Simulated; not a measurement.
# Monolayer MgAl2S4: surface electronic structure, part 2 of 3

How far below the vacuum do the levels of monolayer MgAl2S4 lie, and where along the normal do they sit?

DFT, PBEsol, plane-wave PAW, default files, scalar-relativistic.

So far: The structure; Relaxing the atoms.

## Step 3: Bands by layer

The main run: bands along the zone's path, the projected DOS and the planar potential.

input.yaml

```yaml
crystal:
  lattice:
    - [3.6420790153, 0.0, 0.0]
    - [-1.8210395076, 3.1541329498, 0.0]
    - [0.0, 0.0, 24.0383722454]
  atoms:
    - { symbol: S, position: [0.6666666667, 0.3333333333, 0.6871637235] }
    - { symbol: Al, position: [0.3333333333, 0.6666666667, 0.6462194163] }
    - { symbol: S, position: [0.3333333333, 0.6666666667, 0.5566602146] }
    - { symbol: Mg, position: [0.6666666667, 0.3333333333, 0.5] }
    - { symbol: S, position: [0.0, 0.0, 0.4433397854] }
    - { symbol: Al, position: [0.0, 0.0, 0.3537805837] }
    - { symbol: S, position: [0.6666666667, 0.3333333333, 0.3128362765] }
kpoints:
  mp_grid: { grid: [12, 12, 1] }
scf:
  occupations: { method: fermi_dirac, width: 0.02 }
  n_extra_bands: 8
hamiltonian:
  xc: pbesol
  pseudopotentials: { kind: paw }
output:
  forces: true
  write_potential: true
  volumetric_format: []
  efg: { contact_densities: true }
  dos:
    projected: true
    de: 0.05
    e_range: [-30, 12]
    method: { smearing: { sigma: 0.12, scheme: gaussian } }
  eigenstates:
    kpoints:
      - [0.33333333, 0.33333333, 0.0]
      - [0.31666667, 0.31666667, 0.0]
      - [0.3, 0.3, 0.0]
      - [0.28333333, 0.28333333, 0.0]
      - [0.26666667, 0.26666667, 0.0]
      - [0.25, 0.25, 0.0]
      # [... 40 more points ...]
      - [0.36666667, 0.26666667, 0.0]
      - [0.35, 0.3, 0.0]
    e_range: [-8.0, 6.0]
    unfold:
      supercell_matrix: [[1, 0, 0], [0, 1, 0], [0, 0, 1]]
      layers:
        axis: 3
        edges: [0.145601, 0.3974, 0.4573, 0.5427, 0.6026, 0.854399]
```

The run is started by

```
$ dft run input.yaml --threads 2 --pin off --max-ram 4096MiB --backend cpu --events-out ev --progress --plain --runs-dir out
```

Numbers of over 12 decimals in the logs are rounded to 6 here.

Log:

```text
[...]
Crystal: 7 atoms, lattice volume = 276.143 Å³
Basis set: ecut = 420 eV, 5313 PW (Γ), exchange–correlation on 50×50×324 points (8 copies of the dense FFT grid, shifted against one another)
Bands: 28, of which v1, the nominal top of the filled ones, is band 20 counted from 1 (19 counted from 0)
Symmetry: 12 space group operations
[...]
k-points: 19 of 144
[...]
SCF iter   1: F=—  HF=-6508.907551 eV  |F-HF|=—  |Δ(HF+E_count)|=         —  Δρ=2.83e-3  dr2=3.56e-2  ethr=1.77e-3  ⟨swp⟩=10.8  Hψ=3496  notcnv=0  defer=5
[...]
SCF iter   8: F=-6508.898364 eV  HF=-6508.898364 eV  |F-HF|=1.02e-8  |Δ(HF+E_count)|=   6.52e-7  Δρ=1.80e-6  dr2=7.67e-9  ethr=2.50e-10  ⟨swp⟩=18.7  Hψ=4698  notcnv=0
SCF 1 converged in 8 iterations: F = -6508.898364 eV  dr2 = 7.67e-9
[...]
NSCF: frozen V_eff on 48 k-points
SCF converged after 8 iterations
Free energy (F): -6508.898364 eV
[...]
Internal energy: -6508.898364 eV  (E = F + TS)
E sigma→0 (E₀):  -6508.898364 eV
Fermi energy:    1.082058 eV
[...]
--- Forces (eV/Å), atoms counted from 1 ---
  atom   1  S     -0.00000000     0.00000000     0.06936401
  atom   2  Al     0.00000000    -0.00000000     0.05550297
  atom   3  S     -0.00000000    -0.00000000     0.02780008
  atom   4  Mg    -0.00000000     0.00000000     0.00000000
  atom   5  S      0.00000000     0.00000000    -0.02780008
  atom   6  Al    -0.00000000     0.00000000    -0.05550297
  atom   7  S      0.00000000    -0.00000000    -0.06936401
  max |Σ_I F_I| component: 2.31e-17 eV/Å
--- PAW observables at the nuclei: V_zz in 10²¹ V/m², potentials from the cell's mean, atoms counted from 1 ---
  atom   1  S  V_zz =    -7.124457   η = 0.0000   by run symmetry: allowed
            electrostatic potential = -1625.385021 V   contact ρ = 19699.001114 e/Å³
  atom   2  Al V_zz =    -2.647872   η = 0.0000   by run symmetry: allowed
            electrostatic potential = -1219.999615 V   contact ρ = 10041.632555 e/Å³
  atom   3  S  V_zz =    +8.187992   η = 0.0000   by run symmetry: allowed
            electrostatic potential = -1627.098973 V   contact ρ = 19696.730723 e/Å³
  atom   4  Mg V_zz =    -0.129111   η = 0.0000   by run symmetry: allowed
            electrostatic potential = -1095.143228 V   contact ρ = 7762.501706 e/Å³
  atom   5  S  V_zz =    +8.187992   η = 0.0000   by run symmetry: allowed
            electrostatic potential = -1627.098973 V   contact ρ = 19696.730723 e/Å³
  atom   6  Al V_zz =    -2.647872   η = 0.0000   by run symmetry: allowed
            electrostatic potential = -1219.999615 V   contact ρ = 10041.632555 e/Å³
  atom   7  S  V_zz =    -7.124457   η = 0.0000   by run symmetry: allowed
            electrostatic potential = -1625.385021 V   contact ρ = 19699.001114 e/Å³
--- Band table (eV; the first three rows and the last of 19) ---
  k-point 0: bands = [... 16 lower, -0.3559, -0.3559, 0.0932, 0.0932, 2.3710, 2.6138, 4.4937, 4.7974, ... 4 higher]
  k-point 1: bands = [... 16 lower, -0.6726, -0.4391, -0.1874, 0.0661, 2.7538, 2.9789, 4.5888, 4.6177, ... 4 higher]
  k-point 2: bands = [... 16 lower, -1.3395, -0.7884, -0.6414, -0.0248, 3.2330, 3.3965, 4.3383, 4.5835, ... 4 higher]
  k-point 18: bands = [... 16 lower, -2.2928, -1.9069, -1.9069, -1.5865, 3.4906, 3.4906, 4.6838, 4.6838, ... 4 higher]
```

Run time: 13 s. Hardware: 2 threads of Arm Neoverse V2, shared host; peak memory 0.57 GiB.

This step gave:

```
free energy                                    : -6508.8984 eV
Fermi energy                                   : 1.082 eV
zero of energy                                 : valence-band maximum
share of occupied states in no projected shell : 0.0115 of the occupied states in the window
ionisation potential, upper face               : 5.300 eV
ionisation potential, lower face               : 5.300 eV
```

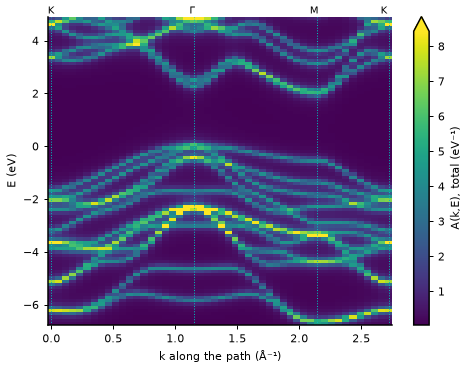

A(k,E), total over k along the path and E. Zero: valence-band maximum.

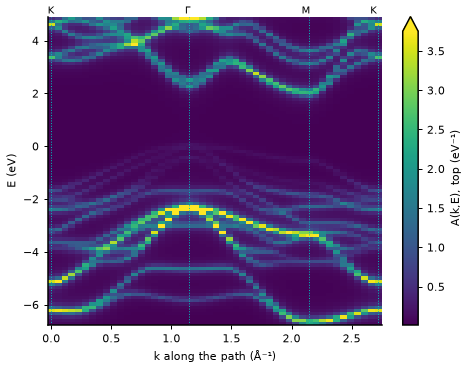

A(k,E), top over k along the path and E. Zero: valence-band maximum.

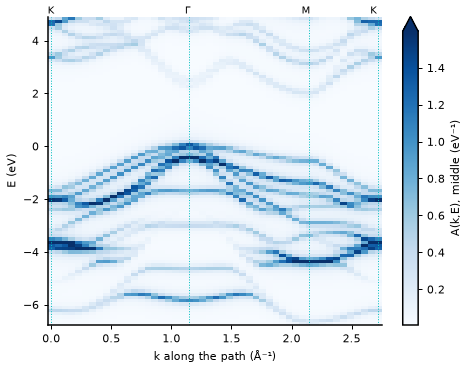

A(k,E), middle over k along the path and E. Zero: valence-band maximum.

Peaks of A(k,E) at the labelled points: for each region the eleven nearest the zero at most, each over 6 % of that point's highest, and the highest may be left out; weight and spread sum the levels within three half widths or 0.3 eV, so near peaks share levels. Peaks of the spectral function, the first 40 of 87 rows:

| point | weight on | E (eV) | A (1/eV) | weight near the peak | rms spread of levels (eV) |
| --- | --- | --- | --- | --- | --- |
| K | total | -6.21 | 7.998 | 2 | 0 |
| K | total | -5.13 | 7.976 | 2 | 0 |
| K | total | -3.85 | 5.028 | 3 | 0.105 |
| K | total | -3.63 | 8.615 | 3 | 0.105 |
| K | total | -3.19 | 4.399 | 1 | 0 |
| K | total | -2.39 | 4.43 | 1 | 0 |
| K | total | -1.99 | 8.32 | 2 | 0 |
| K | total | -1.69 | 4.494 | 1 | 0 |
| K | total | 3.39 | 7.933 | 2 | 0 |
| K | total | 4.61 | 9.546 | 3 | 0.048 |
| K | top | -6.21 | 3.634 | 0.91 | 0 |
| K | top | -5.13 | 3.811 | 0.96 | 0 |
| K | top | -3.85 | 0.588 | 0.339 | 0.105 |
| K | top | -3.63 | 1.03 | 0.339 | 0.105 |
| K | top | -3.19 | 1.347 | 0.322 | 0 |
| K | top | -2.39 | 1.633 | 0.396 | 0 |
| K | top | -1.99 | 0.863 | 0.188 | 0 |
| K | top | -1.67 | 0.864 | 0.201 | 0 |
| K | top | 3.39 | 2.971 | 0.75 | 0 |
| K | top | 4.59 | 3.456 | 0.997 | 0.042 |
| K | middle | -6.21 | 0.457 | 0.114 | 0 |
| K | middle | -3.85 | 1.512 | 1.06 | 0.099 |
| K | middle | -3.63 | 3.219 | 1.06 | 0.099 |
| K | middle | -3.19 | 0.378 | 0.062 | 0 |
| K | middle | -2.39 | 0.544 | 0.111 | 0 |
| K | middle | -1.99 | 1.927 | 0.474 | 0 |
| K | middle | -1.69 | 0.722 | 0.151 | 0 |
| K | middle | 3.39 | 1.042 | 0.262 | 0 |
| K | middle | 4.69 | 1.491 | 0.478 | 0.049 |
| Γ | total | -4.65 | 4.031 | 1 | 0 |
| Γ | total | -2.99 | 4.203 | 1 | 0 |
| Γ | total | -2.33 | 15.94 | 4 | 0.001 |
| Γ | total | -1.71 | 4.315 | 1 | 0 |
| Γ | total | -0.45 | 8.258 | 2 | 0 |
| Γ | total | 0.01 | 8.144 | 2 | 0 |
| Γ | total | 2.29 | 4.377 | 2 | 0.121 |
| Γ | total | 2.51 | 4.371 | 2 | 0.121 |
| Γ | total | 4.41 | 4.615 | 2 | 0.152 |
| Γ | total | 4.73 | 6.341 | 5 | 0.086 |
| Γ | top | -5.81 | 0.898 | 0.225 | 0 |

The DOS has structure finer than the step of the table below, so its rows give means over 1 eV, whole bins alone (the curve runs from -15.8 to 4.56 eV). Peaks (eV: height): total -11.5: 7.06, -3.9: 7.23, -3.4: 6.89, -2.3: 6.59; S 3p -3.9: 5.51, -3.4: 5.37, -2.3: 6.01, -1.7: 5.41; S 3s -12.9: 4.39, -11.5: 5.89; Al 3p -3.8: 1.09, 3.0: 1.31, 3.4: 1.62, 4.3: 1.09; Al 3s -13.8: 0.369, -11.5: 0.326, -6.2: 1.13, 4.1: 1.51.

* holds the states left over by the projection beside any projected weight of its own. Table of DOS by E, zero at the valence-band maximum; means over each step; values in states/eV/cell:

| E (eV) | total | S 3p | S 3s | Al 3p | Al 3s | Mg 3s | Mg 3p* |
| --- | --- | --- | --- | --- | --- | --- | --- |
| -15 | 0 | 0 | 0 | 0 | 0 | 0 | 0 |
| -14 | 1.05 | 0.0208 | 0.683 | 0.143 | 0.196 | 0.00913 | 1.5e-6 |
| -13 | 3.16 | 0.0333 | 2.31 | 0.591 | 0.166 | 0.0486 | 8.2e-6 |
| -12 | 2.96 | 0.0318 | 2.33 | 0.348 | 0.103 | 0.133 | 0.00874 |
| -11 | 0.822 | 0.00790 | 0.688 | 0.0772 | 0.0398 | 0.00554 | 0.00302 |
| -10 | 0 | 0 | 0 | 0 | 0 | 0 | 0 |
| -9 | 0 | 0 | 0 | 0 | 0 | 0 | 0 |
| -8 | 0 | 0 | 0 | 0 | 0 | 0 | 0 |
| -7 | 0.441 | 0.270 | 0.0102 | 0.0454 | 0.109 | 0.00131 | 0.00513 |
| -6 | 2.79 | 1.73 | 0.138 | 0.199 | 0.654 | 0.0487 | 0.0275 |
| -5 | 1.52 | 1.00 | 0.108 | 0.226 | 0.156 | 0.0135 | 0.0182 |
| -4 | 5.37 | 4.10 | 0.148 | 0.806 | 0.0764 | 0.178 | 0.0598 |
| -3 | 4.65 | 3.85 | 0.120 | 0.535 | 0.0415 | 0.0435 | 0.0668 |
| -2 | 5.24 | 4.82 | 0.0713 | 0.158 | 0.0368 | 0.0516 | 0.102 |
| -1 | 3.05 | 2.90 | 0.0181 | 0.0582 | 0.00341 | 0.00856 | 0.0628 |
| 0 | 0.928 | 0.889 | 0.00239 | 0.0222 | 8.5e-5 | 9.8e-4 | 0.0132 |
| 1 | 0 | 0 | 0 | 0 | 0 | 0 | 0 |
| 2 | 0.672 | 0.0617 | 0.0821 | 0.320 | 0.0595 | 0.0221 | 0.127 |
| 3 | 2.93 | 0.489 | 0.282 | 1.08 | 0.470 | 0.0580 | 0.547 |
| 4 | 3.73 | 0.878 | 0.199 | 0.863 | 0.946 | 0.0543 | 0.787 |

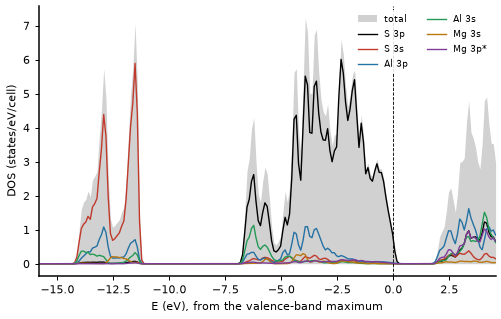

DOS, plotted against E.

This run's widths, added to any smearing of the DOS itself: Gaussian 0.2 eV, Lorentzian 0.05 eV plus 0.03 an eV of depth. Table of intensity by binding energy, zero at the valence-band maximum; values in % of the maximum within 13 eV:

| binding energy (eV) | 150 eV | 1486.7 eV | 2150 eV | 5950 eV |
| --- | --- | --- | --- | --- |
| 0 | 4.87 | 6.55 | 4.85 | 2.00 |
| 2 | 57.6 | 44.2 | 32.5 | 14.2 |
| 4 | 70.6 | 45.9 | 34.3 | 16.8 |
| 6 | 38.2 | 27.6 | 22.3 | 14.1 |
| 8 | 1.26 | 1.47 | 1.32 | 1.08 |
| 10 | 1.29 | 3.48 | 3.44 | 3.29 |
| 12 | 16.0 | 65.1 | 65.6 | 64.9 |
| 14 | 19.5 | 33.5 | 31.7 | 28.4 |

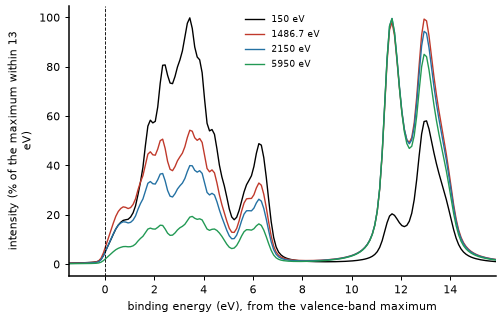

Intensity against binding energy.

Maxima picked by a test of local sharpness, so broad peaks and shoulders can be missing; peaks within 0.45 eV of a curve's cut are left out. Valence peaks, by row:

| photon energy (eV) | binding energy (eV) | height (% of the maximum within 13 eV) | main shell | its share (%) |
| --- | --- | --- | --- | --- |
| 150 | 13.01 | 58.51 | S 3s | 93.01 |
| 150 | 11.66 | 20.39 | S 3s | 84.74 |
| 150 | 6.261 | 49.3 | S 3p | 85.18 |
| 150 | 4.361 | 54.6 | S 3p | 89.96 |
| 150 | 3.411 | 100 | S 3p | 93.5 |
| 150 | 2.361 | 81.57 | S 3p | 96.89 |
| 150 | 1.811 | 58.38 | S 3p | 97.3 |
| 1487 | 12.96 | 100 | S 3s | 96.49 |
| 1487 | 11.61 | 98.45 | S 3s | 96.58 |
| 1487 | 6.261 | 33.04 | S 3p | 55.2 |
| 1487 | 4.361 | 38.28 | S 3p | 79.12 |
| 1487 | 3.861 | 50.99 | S 3p | 81.3 |
| 1487 | 3.461 | 54.64 | S 3p | 81.68 |
| 1487 | 2.311 | 51.06 | S 3p | 91.24 |
| 1487 | 1.811 | 45.69 | S 3p | 91.84 |
| 1487 | 0.7611 | 23.27 | S 3p | 96.28 |
| 2150 | 12.96 | 94.96 | S 3s | 96.88 |
| 2150 | 11.61 | 100 | S 3s | 97.1 |
| 2150 | 6.261 | 26.43 | S 3p | 47.3 |
| 2150 | 4.361 | 28.79 | S 3p | 74.27 |
| 2150 | 3.861 | 37.94 | S 3p | 76.44 |
| 2150 | 3.461 | 40.27 | S 3p | 76.72 |
| 2150 | 2.311 | 37.08 | S 3p | 88.58 |
| 2150 | 1.811 | 33.59 | S 3p | 89.21 |
| 2150 | 0.7611 | 17.22 | S 3p | 95.18 |
| 5950 | 12.96 | 85.51 | S 3s | 97.59 |
| 5950 | 11.61 | 100 | S 3s | 97.91 |
| 5950 | 6.261 | 16.35 | Al 3s | 46.32 |
| 5950 | 4.411 | 14.29 | S 3p | 53.51 |
| 5950 | 3.511 | 19.44 | S 3p | 56.45 |
| 5950 | 2.261 | 15.91 | S 3p | 75.96 |
| 5950 | 1.811 | 14.63 | S 3p | 76.98 |

The planar mean, electrostatic potential oscillates, so the rows of the table below give means over windows of 1.78 Å about each position, cut where the curve ends. Its maxima inside the range that stand out by 2 % of the span (Å: eV): 9.6: 2.57, 11.4: -2.76, 12.6: -2.76, 14.4: 2.57. Its minima: 7.9: -9.02, 10.8: -4.16, 12.0: -7.27, 13.2: -4.16, 16.2: -9.02.

From the valence-band maximum. Table of planar mean, electrostatic potential by z; means over each step:

| z (Å) | planar mean, electrostatic potential (eV) |
| --- | --- |
| 0.89 | 5.30 |
| 2.67 | 5.30 |
| 4.45 | 5.29 |
| 6.23 | 3.22 |
| 8.01 | -6.22 |
| 9.79 | -0.470 |
| 11.57 | -4.71 |
| 13.35 | -2.49 |
| 15.13 | -2.33 |
| 16.91 | -2.99 |
| 18.69 | 5.16 |
| 20.47 | 5.30 |
| 22.25 | 5.30 |

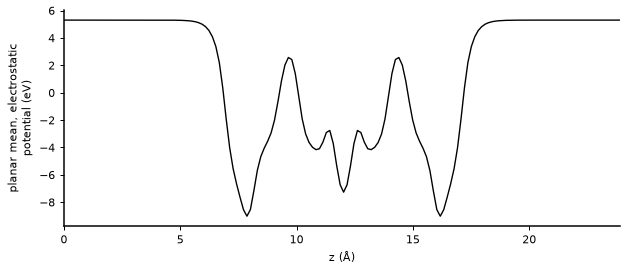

Planar mean, electrostatic potential, plotted against z.

The intensity has structure finer than the step of the table below, so its rows give means over 2 eV, whole bins alone (the curve runs from -15.8 to 1.46 eV). Peaks (eV: height): S K-beta -2.1: 100.0; S K-beta, E along x -3.4: 87.8; S K-beta, E along y -3.4: 87.8; S K-beta, E along z -2.2: 129; S L2,3 -11.7: 99.8.

Shapes are the site's partial DOS without matrix elements, which overweights lines from ligand s bands. Intensity against emission energy less the core level's binding energy, zero at the valence-band maximum; means over each step; 7 of 11 lines; values in % of the unpolarised maximum:

| emission energy less the core level's binding energy (eV) | S K-beta | S K-beta, E along x | S K-beta, E along y | S K-beta, E along z | S L2,3 | Al K-beta | Al K-beta, E along x |
| --- | --- | --- | --- | --- | --- | --- | --- |
| -14 | 0.909 | 0.751 | 0.751 | 1.22 | 41.0 | 30.1 | 36.0 |
| -12 | 1.31 | 1.24 | 1.24 | 1.47 | 82.5 | 43.6 | 28.0 |
| -10 | 1.58 | 1.60 | 1.60 | 1.54 | 9.26 | 7.29 | 3.27 |
| -8 | 5.45 | 6.07 | 6.07 | 4.20 | 1.35 | 4.98 | 4.51 |
| -6 | 30.1 | 31.5 | 31.5 | 27.3 | 4.65 | 26.1 | 26.0 |
| -4 | 76.9 | 71.7 | 71.7 | 87.2 | 6.69 | 81.8 | 86.9 |
| -2 | 91.8 | 85.3 | 85.3 | 105 | 3.26 | 33.4 | 35.5 |
| 0 | 32.7 | 42.1 | 42.1 | 13.9 | 0.430 | 6.09 | 7.35 |

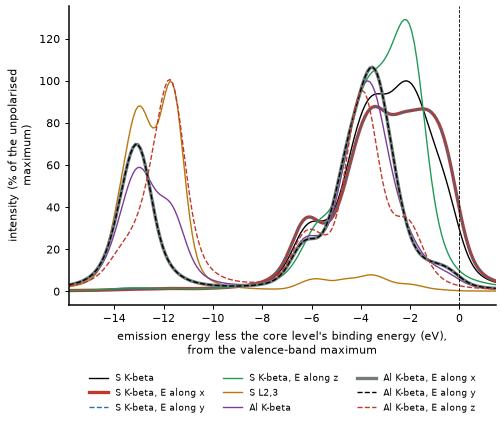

Intensity, plotted against emission energy less the core level's binding energy.

Window up to 4.6 eV. Shell moments, by row:

| element | shell | occupied states an atom | centre of occupied part (eV) | rms width of occupied part (eV) | centre up to the window's top (eV) | rms width up to the window's top (eV) |
| --- | --- | --- | --- | --- | --- | --- |
| S | 3s | 1.659 | -11.67 | 2.576 | -10.47 | 4.773 |
| S | 3p | 4.912 | -3.012 | 1.743 | -2.534 | 2.413 |
| Al | 3s | 0.7915 | -7.932 | 3.619 | -2.168 | 6.379 |
| Al | 3p | 1.605 | -7.022 | 4.374 | -2.615 | 6.128 |
| Mg | 3s | 0.5424 | -6.927 | 4.183 | -4.848 | 5.568 |
| Mg | 3p* | 0.3675 | -3.098 | 2.202 | 2.287 | 2.865 |

Shapes are the site's partial DOS without matrix elements, which overweights lines from ligand s bands. Emission peaks, by row:

| line | energy (eV) | height (%) |
| --- | --- | --- |
| S K-beta | -2.161 | 100 |
| S K-beta, E along x | -6.111 | 35.34 |
| S K-beta, E along x | -3.411 | 87.79 |
| S K-beta, E along x | -1.511 | 86.65 |
| S K-beta, E along y | -6.111 | 35.34 |
| S K-beta, E along y | -3.411 | 87.79 |
| S K-beta, E along y | -1.511 | 86.65 |
| S K-beta, E along z | -2.211 | 129.2 |
| S L2,3 | -12.96 | 88.21 |
| S L2,3 | -11.71 | 100 |
| S L2,3 | -5.811 | 5.993 |
| S L2,3 | -3.611 | 7.839 |
| Al K-beta | -13.01 | 58.94 |
| Al K-beta | -3.711 | 100 |
| Al K-beta, E along x | -13.11 | 69.96 |
| Al K-beta, E along x | -3.561 | 106.5 |
| Al K-beta, E along y | -13.11 | 69.96 |
| Al K-beta, E along y | -3.561 | 106.5 |
| Al K-beta, E along z | -11.76 | 100.8 |
| Al K-beta, E along z | -6.061 | 29.51 |
| Al K-beta, E along z | -3.961 | 95.37 |
| Al L2,3 | -13.56 | 37.22 |
| Al L2,3 | -11.66 | 20.13 |
| Al L2,3 | -6.161 | 100 |
| Mg L2,3 | -12.26 | 71.3 |
| Mg L2,3 | -5.711 | 29.66 |
| Mg L2,3 | -4.111 | 100 |
| Mg L2,3 | -2.161 | 31.31 |

Recipe: projected DOS times atomic cross section and asymmetry factor (unpolarised light, 60° from the beam), occupied states only, Fermi edge at 77 K, a Lorentzian width of 0.05 eV growing by 0.03 eV per eV of binding energy, and a resolution of 0.2 eV. Each atom is damped by exp[−depth/(λ cos θ)], θ = 75° from the normal, λ from the universal curve. Curves are cut 10 eV under the photon energy, above any shell that the free atom's threshold puts out of reach, or at the lower edge of the window: 15.9 eV at 150 eV, 15.9 eV at 1486.7 eV, 15.9 eV at 2150 eV and 15.9 eV at 5950 eV. A star in tables and legends marks shells that hold the states left over by the projection (1.1 % of the filled ones), a stand-in for orbitals that the files don't project on. Matrix elements of the solid and inelastic losses aren't modelled, nor non-dipole terms, which matter above 3 keV.

Share of each shell in the spectrum's area (%), by photon energy:

| shell | 150 eV | 1486.7 eV | 2150 eV | 5950 eV |
| --- | --- | --- | --- | --- |
| S 3s | 23.4 | 54.1 | 61.3 | 77.6 |
| S 3p | 71.3 | 39.5 | 32.1 | 15.7 |
| Al 3s | 2.3 | 4.7 | 5.0 | 5.5 |
| Al 3p | 3.0 | 1.0 | 0.8 | 0.3 |

Regions along c: top from 14.5 to 20.5 Å, middle from 11.0 to 13.0 Å.

States with weight above 0.08 nearest the zero at K of the zone, within the window kept, -6.7 to 4.9 eV (levels that the program groups as degenerate share a row):

| E (eV) | weight, total | weight, top | weight, middle |
| --- | --- | --- | --- |
| -5.14 | 2.00 | 0.96 | 0.01 |
| -3.85 | 1.00 | 0.11 | 0.29 |
| -3.63 | 2.00 | 0.23 | 0.77 |
| -3.19 | 1.00 | 0.32 | 0.06 |
| -2.39 | 1.00 | 0.40 | 0.11 |
| -2.00 | 2.00 | 0.19 | 0.47 |
| -1.68 | 1.00 | 0.20 | 0.15 |
| 3.40 | 2.00 | 0.75 | 0.26 |
| 4.59 | 2.00 | 0.78 | 0.17 |
| 4.69 | 1.00 | 0.21 | 0.30 |

States with weight above 0.08 nearest the zero at Γ of the zone, within the window kept, -6.7 to 4.9 eV (levels that the program groups as degenerate share a row):

| E (eV) | weight, total | weight, top | weight, middle |
| --- | --- | --- | --- |
| -4.65 | 1.00 | 0.38 | 0.13 |
| -2.98 | 1.00 | 0.36 | 0.12 |
| -2.32 | 2.00 | 0.99 | 0.00 |
| -2.32 | 2.00 | 0.99 | 0.00 |
| -1.71 | 1.00 | 0.25 | 0.24 |
| -0.45 | 2.00 | 0.05 | 0.57 |
| 0.00 | 2.00 | 0.06 | 0.46 |
| 2.28 | 1.00 | 0.46 | 0.03 |
| 2.52 | 1.00 | 0.46 | 0.04 |
| 4.40 | 1.00 | 0.33 | 0.09 |

States with weight above 0.08 nearest the zero at M of the zone, within the window kept, -6.7 to 4.9 eV (levels that the program groups as degenerate share a row):

| E (eV) | weight, total | weight, top | weight, middle |
| --- | --- | --- | --- |
| -3.33 | 1.00 | 0.49 | 0.00 |
| -3.33 | 1.00 | 0.49 | 0.00 |
| -2.92 | 1.00 | 0.23 | 0.20 |
| -2.29 | 1.00 | 0.29 | 0.12 |
| -1.86 | 1.00 | 0.26 | 0.20 |
| -1.38 | 1.00 | 0.03 | 0.33 |
| -0.55 | 1.00 | 0.04 | 0.20 |
| 1.97 | 1.00 | 0.43 | 0.06 |
| 2.09 | 1.00 | 0.47 | 0.02 |
| 3.14 | 1.00 | 0.38 | 0.12 |

The largest force component on a free atom is 0.069 eV/Å. The relaxation held a dispersion term that this run leaves out, so the two needn't agree; the term doesn't enter the levels.

(Part 2 of 3 ends here.)

[Logs are printed without paths, hosts, clocks, repeated set-up lines and the standing remarks that a program may print on its own settings, such as how far it seeks lower states.]

[Hosts, paths, dates, database ids (printed as entryN), source tags and the programs' standing remarks are cut or masked in the printed files.]

[Maps of the electrostatic potential energy from the program leave out the sawtooth potential of an applied field or a dipole correction, so their vacuum need not be flat; work functions include it.]
